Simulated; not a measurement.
## A series of single points on Ta

System: Ta (Fm-3m, 1 atom in the cell).
Method: Kohn-Sham DFT of a periodic cell, rPW86-PBE, built-in PAW.

The 5 runs differ only in the geometry, by an even scaling of the cell at fixed fractional positions. The structure derives from an entry of the Crystallography Open Database.

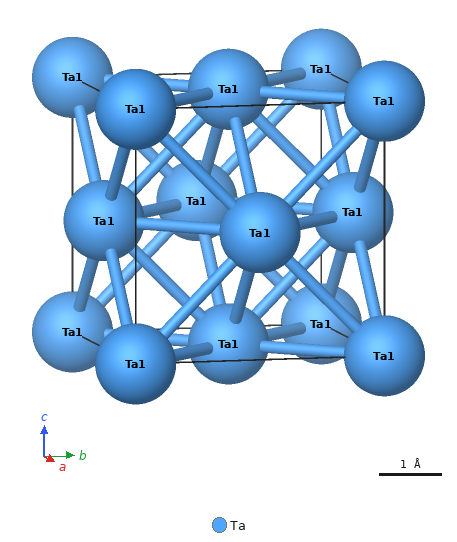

Figure 1. The structure of run 3 (ball-and-stick view of the cell 4 times as large as that of the calculation, set on its symmetry axes, seen slightly off an axis; atoms are numbered from 1 in the order of the input).

## Input of run 3
```yaml
crystal:
  lattice:
    - [0.0, 2.0958384995, 2.0958384995]
    - [2.0958384995, 0.0, 2.0958384995]
    - [2.0958384995, 2.0958384995, 0.0]
  atoms:
    - { symbol: Ta, spin: 0.501, spin_axis: [0.354, 0.354, 0.0], position_ang: [0.0, 0.0, 0.0] }
hamiltonian:
  xc: { exchange: rpw86, correlation: pbe }
  pseudopotentials: { kind: paw }
magnetization:
  noncollinear: true
  spin_orbit: false
kpoints:
  mp_grid: { grid: [11, 11, 11] }
scf:
  occupations: { method: tetrahedron }
output:
  forces: true
  stress: true
```

Command:
```bash
dft run input.yaml --threads 1 --pin off --max-ram 2560MiB --backend cpu --events-out ev --progress --plain --runs-dir out
```

Lattice vectors (Å) and fractional positions of run 3:
```
   0.000000    2.095838    2.095838
   2.095838    0.000000    2.095838
   2.095838    2.095838    0.000000
Ta  0.000000  0.000000  0.000000
```

Run 2 differs from it as follows:
```diff
-    - [0.0, 2.0958384995, 2.0958384995]
-    - [2.0958384995, 0.0, 2.0958384995]
-    - [2.0958384995, 2.0958384995, 0.0]
+    - [0.0, 2.0814829907, 2.0814829907]
+    - [2.0814829907, 0.0, 2.0814829907]
+    - [2.0814829907, 2.0814829907, 0.0]
```

## Results, with one run withheld

| run | volume per atom (Å³) | free energy per atom, from the lowest run given (meV) | pressure (GPa) |
| --- | --- | --- | --- |
| 1 | 17.661 | 110.36 | 21.62 |
| 2 | 18.036 | ? | ? |
| 3 | 18.412 | 33.69 | 11.52 |
| 4 | 18.788 | 11.93 | 7.11 |
| 5 | 19.164 | 0.00 | 3.09 |

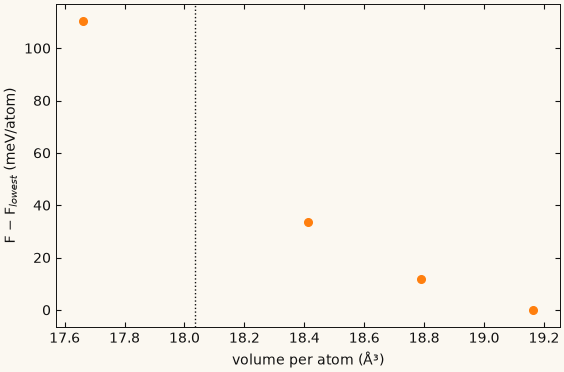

Figure 2. Free energy per atom of the runs given; the dotted line marks run 2.

What should run 2 give?

A quadratic polynomial in V^(−2/3) (the Birch–Murnaghan form), fitted to the 4 runs given, misses them by at most 0.02 meV per atom. With x = V^(−2/3) − 0.14300 Å⁻², it reads F = 28.153 + 12714 x + 1.2895e+06 x² (meV per atom). At run 2 it gives 66.15 meV per atom, and the run itself gives 66.18. The slope of the fit gives a pressure −dF/dV of 16.28 GPa there, and the run prints 16.34 GPa. The two needn't agree exactly: the fit is approximate, and the printed stress is taken on a finite basis. The fit has no minimum inside this range.

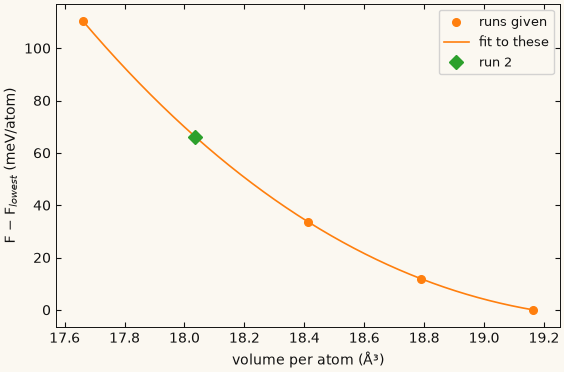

Figure 3. The fit and the withheld run.

## Output, shortened to warnings, some set-up lines, iterations and results (run 2)
```
Warning: output.forces, output.stress, relax.cell or npt_langevin: where a Kohn–Sham band that disperses or a degenerate level is filled in part under the method tetrahedron, the forces or the stress that this run publishes need not agree with its energy (scf.occupations.method in the input reference, under Limitations); prefer a smearing scheme for the forces or the stress
WARN: the starting moments were not kept: the SCF closed with an absolute magnetisation of 1.4e-6 μB, where they sum to 0.501 μB in size (1 site). That is at most 0.1 of that sum. Measured as dr2_m measures the in/out step, that magnetisation stands 3.8e-13 eV from none, at or under the dr2_threshold of 1.0e-7 eV: it is no larger than a step whose dr2_m would equal this threshold. The system may …
Basis set: ecut = 420 eV, 339 PW (Γ), exchange–correlation on 40×40×40 points (8 copies of the dense FFT grid, shifted against one another)
Symmetry: 48 space group operations
k-points: 56 of 1331
Initial density: superposition of atomic densities (chi_scale 0.1, normalization cell)
[...]
SCF iter   1: F=—  HF=-10004.383880 eV  |F-HF|=—  |Δ(HF+E_count)|=         —  Δρ=3.79e-2 (↑3.79e-2 ↓2.09e-2)  dr2=3.57e-1  dr2_m=6.76e-2  M=0.135 μB ∫|m|=0.135 μB  β_m=0.30  …
SCF iter   2: F=—  HF=-10004.324029 eV  |F-HF|=—  |Δ(HF+E_count)|=   5.99e-2  Δρ=2.42e-2 (↑2.42e-2 ↓1.60e-2)  dr2=1.16e-1  dr2_m=3.59e-2  M=0.111 μB ∫|m|=0.111 μB  β_m=0.30  …
SCF iter   3: F=—  HF=-10004.313278 eV  |F-HF|=—  |Δ(HF+E_count)|=   1.08e-2  Δρ=1.29e-2 (↑1.03e-2 ↓1.29e-2)  dr2=5.41e-3  dr2_m=1.94e-2  M=0.090 μB ∫|m|=0.090 μB  β_m=0.30  …
SCF iter   4: F=—  HF=-10004.318361 eV  |F-HF|=—  |Δ(HF+E_count)|=   5.08e-3  Δρ=8.24e-3 (↑7.89e-3 ↓8.24e-3)  dr2=5.81e-5  dr2_m=1.07e-2  M=0.073 μB ∫|m|=0.073 μB  β_m=0.30  …
SCF iter   5: F=—  HF=-10004.320398 eV  |F-HF|=—  |Δ(HF+E_count)|=   2.04e-3  Δρ=6.02e-3 (↑6.01e-3 ↓6.02e-3)  dr2=4.77e-6  dr2_m=5.98e-3  M=0.059 μB ∫|m|=0.059 μB  β_m=0.30  …
[... 6 lines ...]
SCF iter  12: F=-10004.323365 eV  HF=-10004.323365 eV  |F-HF|=3.46e-11  |Δ(HF+E_count)|=   3.26e-8  Δρ=3.66e-7 (↑3.34e-7 ↓3.66e-7)  dr2=5.49e-11  dr2_m=7.45e-12  M=0.000 μB …
SCF 1 converged in 12 iterations: F = -10004.323365 eV  dr2 = 5.49e-11
SCF iter   1: F=—  HF=-10004.323364 eV  |F-HF|=—  |Δ(HF+E_count)|=         —  Δρ=5.46e-7  dr2=2.04e-11  dr2_m=9.27e-12  ethr=8.57e-8  |M|=1.51e-7 ∫|m|=1.45e-6 μB  |m|>n=0.0e0 …
SCF iter   2: F=-10004.323365 eV  HF=-10004.323365 eV  |F-HF|=3.82e-11  |Δ(HF+E_count)|=   2.91e-7  Δρ=5.36e-7  dr2=5.98e-11  dr2_m=4.34e-12  ethr=1.00e-12  |M|=3.09e-15 …
SCF 2 converged in 2 iterations: F = -10004.323365 eV  dr2 = 5.98e-11
SCF converged after 2 iterations
Stability not checked: this state was not tested for a lower state beside it, because cold or Methfessel-Paxton smearing, or corrected tetrahedra, fill the levels in a way that the test cannot read (fill_not_monotonic; see scf.lower_state_search)
Magnetization: |M| = 0.0000 μB,  M = (-0.0000, -0.0000, +0.0000) μB
Absolute magnetization: 0.0000 μB (∫|m|, with the PAW one-centre terms)
Moment direction: held on its axis by an average over the rotations of spin about it
  site 0: m = (-0.0000, -0.0000, +0.0000) μB, |m| = 0.0000 μB  (R = 1.21 Å)
Free energy (F): -10004.323365 eV
Harris-Foulkes:  -10004.323365 eV  (|F-HF|=3.82e-11)
Internal energy: -10004.323235 eV  (E = F + TS)
E sigma→0 (E₀):  -10004.323365 eV
Entropy (-TS):   -0.000130 eV (-0.130 meV/atom)
Fermi energy:    19.186295 eV
--- Per-component energies (eV) ---
  E_band       = -100.155284
  E_kinetic    = 365.679361
  E_local      = -541.865334  (includes V_loc(G=0)·N_el)
  E_nonlocal   = 9.614840
  E_hartree    = 189.604689
  E_xc         = -220.118487
  E_vxc        = -204.240310  (∫ρ·V_xc dr)
  E_paw        = -8467.117294  (= ΣΔE_a)
  E_vpaw       = -108.553640  (= ΣTr[D̂ρ^β])
  E_aug_tail   = 0.000212  (compensation charges beyond the density's cutoff)
  E_ewald      = -1340.083692
  E_core_change = -0.037530  (= ΣΔE_core)
  E_smearing   = -0.000130  (= −TS)
  E_closure    = 0.000000  (closes the sum)
  Σ components = -10004.323365   (vs F -10004.323365, Δ=0.00e0)
--- Forces (eV/Å), atoms counted from 1 ---
  atom   1  Ta     0.00000000     0.00000000     0.00000000
  max |Σ_I F_I| component: 5.17e-26 eV/Å
--- Stress (GPa, compression-positive) ---
       16.336388       0.000000      -0.000000
        0.000000      16.336388      -0.000000
        0.000000      -0.000000      16.336388
  P = ⅓ Tr σ = 16.3364 GPa (163.364 kbar)
```

Notes on the run: some starting moments were not kept; forces and stress from tetrahedron occupations may miss the slope of the energy. Points of doubt noted for this run: forces on files of another functional.

Time and hardware: 5 timed runs behind this (rPW86-PBE single point) needed 3.8 to 5 s of wall time each (median 4.6 s), on one thread of Arm Neoverse V2. The hosts were shared, and the program was a development build.
